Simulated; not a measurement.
Ta27PN26: single-point calculation (part 1 of 3)

Ta27PN26 (defect cell, 54 atoms in the cell), computed with DFT PBE, scalar-relativistic, plane waves, PAW, spin-polarised.

The structure derives from an entry of the Crystallography Open Database.

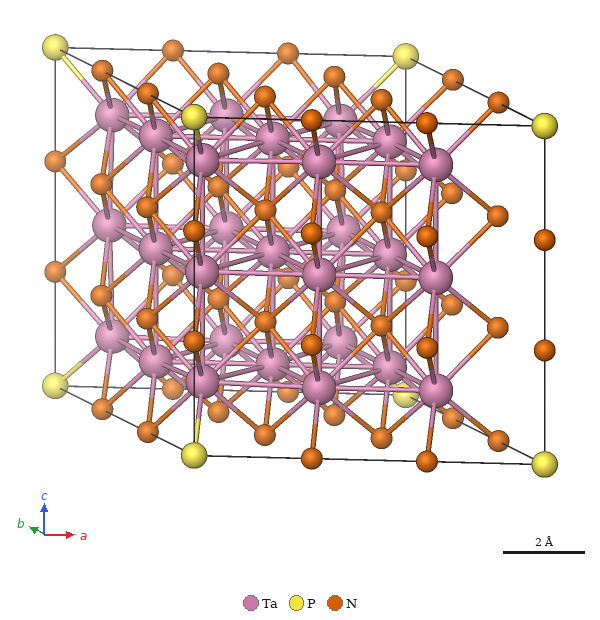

Fig. 1: The structure (ball-and-stick view of the cell of the calculation, seen slightly off an axis).

Input:
```yaml
crystal:
  lattice:
    - [8.814, 0.0, 0.0]
    - [-4.407, 7.633148, 0.0]
    - [0.0, 0.0, 8.649]
  atoms:
    - { symbol: Ta, position: [0.1165417046, 0.2332731546, 0.1733679149], spin: 0.2 }
    - { symbol: Ta, position: [0.1106392138, 0.2214693396, 0.5003673691] }
    - { symbol: Ta, position: [0.1165341104, 0.2332650982, 0.8273590737], spin: 0.2 }
    - { symbol: Ta, position: [0.1110756054, 0.5555858991, 0.1671683641] }
    - { symbol: Ta, position: [0.1108547833, 0.5554767965, 0.5003676349] }
    - { symbol: Ta, position: [0.1110689384, 0.555592913, 0.8335627348] }
    - { symbol: Ta, position: [0.1165392829, 0.8833683024, 0.1733694251], spin: 0.2 }
    - { symbol: Ta, position: [0.1106404912, 0.8892682744, 0.5003791565] }
    - { symbol: Ta, position: [0.1165380339, 0.8833703039, 0.8273635089], spin: 0.2 }
    - { symbol: Ta, position: [0.4444808627, 0.2222896139, 0.1668130552] }
    - { symbol: Ta, position: [0.445226316, 0.2226594959, 0.5003689873] }
    - { symbol: Ta, position: [0.444462353, 0.2222749539, 0.8339203284] }
    - { symbol: Ta, position: [0.4443270113, 0.5555947696, 0.1671684847] }
    - { symbol: Ta, position: [0.444430408, 0.5554768755, 0.500366939] }
    - { symbol: Ta, position: [0.4443233217, 0.5555896708, 0.8335613093] }
    - { symbol: Ta, position: [0.4443325986, 0.8888351644, 0.1671672111] }
    - { symbol: Ta, position: [0.4444341252, 0.8890551861, 0.5003683937] }
    - { symbol: Ta, position: [0.4443143985, 0.8888374003, 0.8335622408] }
    - { symbol: Ta, position: [0.7776232764, 0.2222855956, 0.166811441] }
    - { symbol: Ta, position: [0.7772466408, 0.2226623911, 0.5003676116] }
    - { symbol: Ta, position: [0.7776204765, 0.2222854503, 0.8339197663] }
    - { symbol: Ta, position: [0.7776210481, 0.5554385719, 0.166812696] }
    - { symbol: Ta, position: [0.7772488794, 0.5546842734, 0.5003680247] }
    - { symbol: Ta, position: [0.7776307638, 0.5554467221, 0.833919371] }
    - { symbol: Ta, position: [0.7666287984, 0.8833625054, 0.1733659314], spin: 0.2 }
    - { symbol: Ta, position: [0.7784381537, 0.8892634707, 0.5003616866] }
    - { symbol: Ta, position: [0.7666331607, 0.8833629195, 0.8273611592], spin: 0.2 }
    - { symbol: P, position: [-0.0001091578, -7.2742e-06, 0.0003656751], spin: 0.2 }
    - { symbol: "N", position: [-8.15801e-05, -1.558e-06, 0.3372119142] }
    - { symbol: "N", position: [-9.1535e-05, 6.7135e-06, 0.6635169243] }
    - { symbol: "N", position: [0.0013801226, 0.3366157818, 0.0003701481] }
    - { symbol: "N", position: [-0.0016369981, 0.3343990291, 0.3356045451] }
    - { symbol: "N", position: [-0.0016327551, 0.3344061859, 0.6651244719] }
    - { symbol: "N", position: [0.0013778684, 0.664857255, 0.000351662] }
    - { symbol: "N", position: [-0.0016299816, 0.6640586392, 0.3356062768] }
    - { symbol: "N", position: [-0.0016360869, 0.6640552328, 0.6651299306] }
    - { symbol: "N", position: [0.3350440593, -0.0014763072, 0.0003707633] }
    - { symbol: "N", position: [0.33585195, 0.0015426731, 0.3356013852] }
    - { symbol: "N", position: [0.3358564102, 0.0015444713, 0.6651261593] }
    - { symbol: "N", position: [0.3350412391, 0.3366170297, 0.0003571938] }
    - { symbol: "N", position: [0.3358543858, 0.3344091026, 0.3356072742] }
    - { symbol: "N", position: [0.3358515711, 0.3344054158, 0.6651288544] }
    - { symbol: "N", position: [0.3332331535, 0.6666660593, 0.0003679579] }
    - { symbol: "N", position: [0.3332365575, 0.6666685444, 0.3346187558] }
    - { symbol: "N", position: [0.3332359539, 0.6666688164, 0.666109266] }
    - { symbol: "N", position: [0.6632855099, -0.0014775038, 0.0003548748] }
    - { symbol: "N", position: [0.6655105896, 0.0015480982, 0.3356099112] }
    - { symbol: "N", position: [0.6655069207, 0.0015431536, 0.6651283645] }
    - { symbol: "N", position: [0.6665690067, 0.3333332121, 0.0003659929] }
    - { symbol: "N", position: [0.6665749712, 0.3333371358, 0.3328492966] }
    - { symbol: "N", position: [0.6665730477, 0.3333375494, 0.6678810546] }
    - { symbol: "N", position: [0.6632801613, 0.664852454, 0.0003647011] }
    - { symbol: "N", position: [0.6655025688, 0.6640539295, 0.3356032606] }
    - { symbol: "N", position: [0.6655046065, 0.6640604169, 0.665120746] }
magnetization:
  spin_polarized: true
basis:
  ecutwfc: 420
  fft_grid_basis: typed
kpoints:
  mp_grid: { grid: [3, 3, 2] }
hamiltonian:
  xc: pbe
  pseudopotentials: { kind: paw }
scf:
  occupations: { method: gaussian, width: 0.05 }
output:
  forces: true
  stress: false
  eigenvalues: true
  bader: true
  write_density: true
  volumetric_format: npy
  populations: true
```

Hardware: 8 threads of Intel Xeon Gold (Sapphire Rapids), 32 GiB of memory available, shared host.

Run as:
```bash
dft run input.yaml --threads 8 --pin off --max-ram 16384MiB --backend cpu --events-out ev --progress --plain --runs-dir out
```

Log:
```
Warning: the atoms were moved onto the symmetric positions of the space group found under crystal.symmetry.tolerance 1.0e-5 (fractional; no operation is sought that the atoms, as they stand in a round, miss by more than twice it, and no atom is moved by as much as it), and the run uses the moved positions. Before a round's move an operation carried an atom to 1.72e-4 Å from where it should land, the largest such distance. Atom 28 (counting from 0) moved farthest, by 8.60e-5 Å; the longest move in fractions of the cell, of whichever atom, is 0.97 of the tolerance, in 1 round. To run the atoms as typed, lower crystal.symmetry.tolerance until the operations that they miss are no longer found, or set crystal.symmetry.detect: false (a key that needs symmetry detection or time reversal refuses this as the deck is read). The positions used, in the order of the run's atom list: position: [0.11654049375, 0.23327106218611116, 0.17336867]; position: [0.1106398525, 0.2214697728361111, 0.5003732627999999]; position: [0.11653607215, 0.23326540873611107, 0.8273612912999999]; position: [0.1110756054, 0.555586797336111, 0.1671683641]; position: [0.1108547833, 0.5554763862861111, 0.5003676349]; position: [0.1110689384, 0.5555834638361111, 0.8335627348]; position: [0.11654049375, 0.8833674208361111, 0.17336867]; position: [0.1106398525, 0.8892680689361111, 0.5003732627999999]; position: [0.11653607215, 0.8833686526861111, 0.8273612912999999]; position: [0.4444808627, 0.22228942598611112, 0.1668130552]; position: [0.445226316, 0.22266215263611114, 0.5003689873]; position: [0.444462353, 0.22228017113611112, 0.8339203284]; position: [0.44432980495, 0.5555950965361112, 0.1671678479]; position: [0.4444322666, 0.5554769019361111, 0.50036766635]; position: [0.4443188601, 0.555582329136111, 0.83356177505]; position: [0.44432980495, 0.8888326976861112, 0.1671678479]; position: [0.4444322666, 0.8890533539361111, 0.50036766635]; position: [0.4443188601, 0.8888345202361111, 0.83356177505]; position: [0.7776221622499999, 0.22228303053611112, 0.16681206850000002]; position: [0.7772477601000001, 0.2226624931861111, 0.50036781815]; position: [0.77762562015, 0.2222837406361111, 0.83391956865]; position: [0.7776221622499999, 0.5554371209861111, 0.16681206850000002]; position: [0.7772477601000001, 0.5546832561861111, 0.50036781815]; position: [0.77762562015, 0.5554398687861111, 0.83391956865]; position: [0.7666287984, 0.8833633938361111, 0.1733659314]; position: [0.7784381537, 0.8892680714861111, 0.5003616866]; position: [0.7666331607, 0.8833655749861111, 0.8273611592]; position: [-0.0001091578, -5.584263888853053e-6, 0.0003656751]; position: [-8.15801e-5, 8.204586111115321e-6, 0.3372119142]; position: [-9.1535e-5, 3.227136111070985e-6, 0.6635169243]; position: [0.0013789955, 0.3366171922361111, 0.00036090505]; position: [-0.0016334898500000494, 0.3344041987861111, 0.33560541094999996]; position: [-0.001634421000000003, 0.33440642773611107, 0.66512720125]; position: [0.0013789955, 0.664859792536111, 0.00036090505]; position: [-0.0016334898499999505, 0.6640603006361111, 0.33560541094999996]; position: [-0.001634420999999997, 0.6640571405361111, 0.66512720125]; position: [0.3350426492, -0.0014770542638888747, 0.00036397855]; position: [0.33585316789999997, 0.00154297278611111, 0.3356043297]; position: [0.33585399065, 0.0015443079361111343, 0.66512750685]; position: [0.3350426492, 0.33661769273611114, 0.00036397855]; position: [0.33585316789999997, 0.33440818438611114, 0.3356043297]; position: [0.33585399065, 0.3344076719861111, 0.66512750685]; position: [0.3332331535, 0.666665571386111, 0.0003679579]; position: [0.3332365575, 0.6666672733861111, 0.3346187558]; position: [0.3332359539, 0.6666669715861111, 0.666109266]; position: [0.6632828356, -0.001475903613888896, 0.00035978795]; position: [0.6655065792, 0.0015473633861111467, 0.33560658590000003]; position: [0.6655057635999999, 0.0015426662361111368, 0.66512455525]; position: [0.6665690067, 0.3333334979861111, 0.0003659929]; position: [0.6665749712, 0.3333364802361111, 0.3328492966]; position: [0.6665730477, 0.33333551848611115, 0.6678810546]; position: [0.6632828356, 0.6648567284861111, 0.00035978795]; position: [0.6655065792, 0.6640572050861111, 0.33560658590000003]; position: [0.6655057635999999, 0.6640610866361111, 0.66512455525]; The lattice was moved too: crystal.lattice keeps the space group found at crystal.symmetry.tolerance 1.0e-5 only nearly: the operation that it misses by the most changes a squared length by the fraction 2.07e-8. The run uses the lattice that is a stretch of the typed one, with no rotation, onto the one that keeps every operation to a double's rounding (on a very oblique basis the stretch itself rounds by more); the deck's lattice vector that moved farthest moved by 4.55e-8 Å. To run the lattice as typed, set crystal.symmetry.tolerance under 2.06e-8, the least fraction by which an operation that the lattice misses changes a squared length (the same key also sets how far an atom may lie from its image, so lowering it can lose operations that the atoms keep only within it), or set crystal.symmetry.detect: false, as for the atoms. crystal.lattice made exact, in Å and degrees: [[8.81400003942319, -2.276098953708391e-8, 0.0], [-4.407000039423191, 7.633147977239011, 0.0], [0.0, 0.0, 8.649]]. Pasted over the deck's crystal.lattice, beside positions in fractional coordinates, it runs the same cell (given as lengths and angles, that cell in the form's own orientation, a rigid turn of the misfit's size from the one run here, for which a checkpoint.post_process_only pass over this run's state can be refused: where this run relaxes nothing, give such a pass this deck's own crystal.lattice, as typed; behind a relaxation, as crystal.lattice, the state's own cell, identity.cell in its checkpoint.json), and a matrix so pasted ends this notice, except on a very skew basis of the lattice, where the rounding of the pasted numbers themselves can read as a misfit: the cell is then moved again, and that move is told again. The lattice as run is in this notice's lattice.as_run_ang field (Run.prep()["deck_notices"] in Python, the deck_notice line of an events file, deck_notices of dft run --dry-run=json, or deck_notices in record.json in the deck's checkpoint.write directory).
Warning: at least one further symmetry operation maps every atom of the structure, as the run holds it, onto an atom to within 2.08e-5 (fractional), and is not used: no operation is sought that the atoms, as the run holds them, miss by more than 2.00e-5, twice crystal.symmetry.tolerance (1.0e-5). The run uses 2 unitary operations. The run imposes no operation that its atoms and lattice do not hold. Figures that only the operations left out would make equal are not made equal, and some can differ by far more than the structure misses those operations by: interpolated phonon frequencies and what the tetrahedron methods give by atom among them (crystal.symmetry.tolerance lists what is known). If the more symmetric structure is meant (of a frozen-density pass: in the run whose state it reads), write the positions to more decimals or symmetrise them. If the atoms are displaced on purpose, the operation is rightly left out
Engine: dft, x86_64-unknown-linux-gnu
Pseudopotentials: kind: paw
Pseudopotential: Ta, paw, valence charge 13, recommended cutoff 420 eV (normal), Ta.paw
Pseudopotential: P, paw, valence charge 5, recommended cutoff 420 eV (normal), P.paw
Pseudopotential: N, paw, valence charge 5, recommended cutoff 420 eV (normal), N.paw
Functional definition: PBE
  parameter kappa = 0.804
  parameter beta = 0.06672455060314922
  exchange = pbe_x(kappa = kappa, mu = beta*pi^2/3)
  correlation = pbe_c(beta = beta)
Crystal: 54 atoms, lattice volume = 581.892 Å³
Basis set: ecut = 420 eV, 11435 PW (Γ), exchange–correlation on 120×120×120 points (8 copies of the dense FFT grid, shifted against one another)
Bands: 298, of which v1, the nominal top of the filled ones, is band 243 counted from 1 (242 counted from 0)
Symmetry: 2 space group operations
Space group: Cm (ITA 8), of the structure as read, at distance tolerance 8.3e-5 Å
Magnetic group: BNS 8.32 (UNI 39), of the structure as read, at distance tolerance 8.3e-5 Å
k-points: 8 of 18 (time reversal used)
Non-local potential: Ta, projectors of the file, l = 0: 3, l = 1: 2, l = 2: 2, l = 3: 1
Non-local potential: P, projectors of the file, l = 0: 2, l = 1: 2, l = 2: 2
Non-local potential: N, projectors of the file, l = 0: 2, l = 1: 2, l = 2: 1
PAW form: soft (Blöchl's): semilocal exchange-correlation on the pseudo side does not see the compensation charge
PAW one-centre angular grid: Ta, 590 points (default); XC on 64 Gauss nodes
PAW one-centre angular grid: P, 110 points (default); XC on 64 Gauss nodes
PAW one-centre angular grid: N, 110 points (default); XC on 64 Gauss nodes
Initial density: superposition of atomic densities (chi_scale 0.1, normalization cell, long waves kept (reshape's long-wave potential 0.17 eV rms))
Starting moments: Σ|m| = 1.4 μB on 7 of 54 sites
Initial wavefunctions: pseudopotential atomic-orbital guess
Functional: x = pbe(κ = 0.804, μ = 0.2195149727645171), c = pbe(β = 0.06672455060314922)
SCF iter   1: F=—  HF=-278961.467275 eV  |F-HF|=—  |Δ(HF+E_count)|=         —  Δρ=2.65e-2 (↑2.61e-2 ↓2.65e-2)  dr2=1.59e1  dr2_m=3.89e-2  M=0.027 μB ∫|m|=0.204 μB  β_m=0.30  ethr=3.10e-3  ⟨swp⟩=5.8  Hψ=18287  notcnv=0  defer=171
Mixer restart at iter 1: flushing history
preconditioner: auto → Resta (q_TF=auto, 2.648 Å⁻¹)  ε∞=7.5  [insulator: Δε(μ)=0.141 eV  Ē_g=9.933 eV  σ=0.050 eV  W_gap=0.65  n_scr=198 (ndim 8)  ℏωp=25.3 eV  f_vac=0.000  D(μ)=3.92/eV (n_scr^D=20)  ε∞_Penn≈7.5]
spin=Collinear: Resta preconditioning applied to the charge; magnetization (m = ρ↑ − ρ↓) channel mixes plain (no charge-response kernel on spin).
SCF iter   2: F=—  HF=-278964.736431 eV  |F-HF|=—  |Δ(HF+E_count)|=    3.27e0  Δρ=1.95e-2 (↑1.91e-2 ↓1.95e-2)  dr2=7.72e0  dr2_m=1.99e-2  M=0.020 μB ∫|m|=0.164 μB  β_m=0.60  ethr=3.10e-3  ⟨swp⟩=1.9  Hψ=5515  notcnv=0  defer=389
SCF iter   3: F=—  HF=-278968.672613 eV  |F-HF|=—  |Δ(HF+E_count)|=    3.94e0  Δρ=5.36e-3 (↑5.36e-3 ↓5.33e-3)  dr2=6.03e-1  dr2_m=5.10e-4  M=0.002 μB ∫|m|=0.047 μB  β_m=0.61  ethr=1.59e-3  ⟨swp⟩=3.0  Hψ=6722  notcnv=0  defer=766
SCF iter   4: F=—  HF=-278968.575211 eV  |F-HF|=—  |Δ(HF+E_count)|=   9.74e-2  Δρ=1.36e-3 (↑1.36e-3 ↓1.33e-3)  dr2=4.51e-2  dr2_m=3.30e-5  M=-0.001 μB ∫|m|=0.012 μB  β_m=0.81  ethr=1.24e-4  ⟨swp⟩=2.3  Hψ=7366  notcnv=0  defer=762
SCF iter   5: F=—  HF=-278968.624825 eV  |F-HF|=—  |Δ(HF+E_count)|=   4.96e-2  Δρ=3.43e-4 (↑3.38e-4 ↓3.43e-4)  dr2=3.75e-3  dr2_m=3.90e-7  M=-0.000 μB ∫|m|=0.002 μB  β_m=0.82  ethr=9.28e-6  ⟨swp⟩=2.0  Hψ=6518  notcnv=0  defer=762
SCF iter   6: F=—  HF=-278968.626256 eV  |F-HF|=—  |Δ(HF+E_count)|=   1.43e-3  Δρ=1.16e-4 (↑1.16e-4 ↓1.14e-4)  dr2=5.11e-4  dr2_m=5.19e-8  M=-0.000 μB ∫|m|=0.000 μB  β_m=0.89  ethr=7.72e-7  ⟨swp⟩=2.0  Hψ=6858  notcnv=0  defer=762
SCF iter   7: F=—  HF=-278968.626441 eV  |F-HF|=—  |Δ(HF+E_count)|=   1.85e-4  Δρ=6.05e-5 (↑6.02e-5 ↓6.05e-5)  dr2=9.19e-5  dr2_m=1.21e-8  M=-0.000 μB ∫|m|=0.000 μB  β_m=0.85  ethr=1.05e-7  ⟨swp⟩=2.0  Hψ=6920  notcnv=0  defer=762
SCF iter   8: F=—  HF=-278968.626360 eV  |F-HF|=—  |Δ(HF+E_count)|=   8.07e-5  Δρ=1.60e-5 (↑1.59e-5 ↓1.60e-5)  dr2=8.30e-6  dr2_m=1.12e-9  M=0.000 μB ∫|m|=0.000 μB  β_m=0.84  ethr=1.89e-8  ⟨swp⟩=2.0  Hψ=6912  notcnv=0  defer=762
SCF iter   9: F=—  HF=-278968.626360 eV  |F-HF|=—  |Δ(HF+E_count)|=   4.88e-7  Δρ=5.57e-6 (↑5.57e-6 ↓5.52e-6)  dr2=9.33e-7  dr2_m=2.62e-10  M=0.000 μB ∫|m|=0.000 μB  β_m=0.85  ethr=1.71e-9  ⟨swp⟩=2.0  Hψ=6898  notcnv=0  defer=762
SCF iter  10: F=-278968.626360 eV  HF=-278968.626360 eV  |F-HF|=4.25e-8  |Δ(HF+E_count)|=   3.49e-9  Δρ=1.48e-6 (↑1.48e-6 ↓1.43e-6)  dr2=7.59e-8  dr2_m=2.59e-11  M=0.000 μB ∫|m|=0.000 μB  ethr=2.06e-11  ⟨swp⟩=11.6  Hψ=24061  notcnv=0
SCF 1 converged in 10 iterations: F = -278968.626360 eV  dr2 = 7.59e-8
  greatest PAW one-centre occupation: 0.999 electrons in one spin orbital (limit 2), on the Ta atom at site 26 (counted from 0), in its partial waves of l = 0
```

The run behind this (54 atoms in its input) needed 2.1 min of wall time on 8 threads of Intel Xeon Gold 6455B (Sapphire Rapids). The machine was shared with other jobs. The program was a development build.
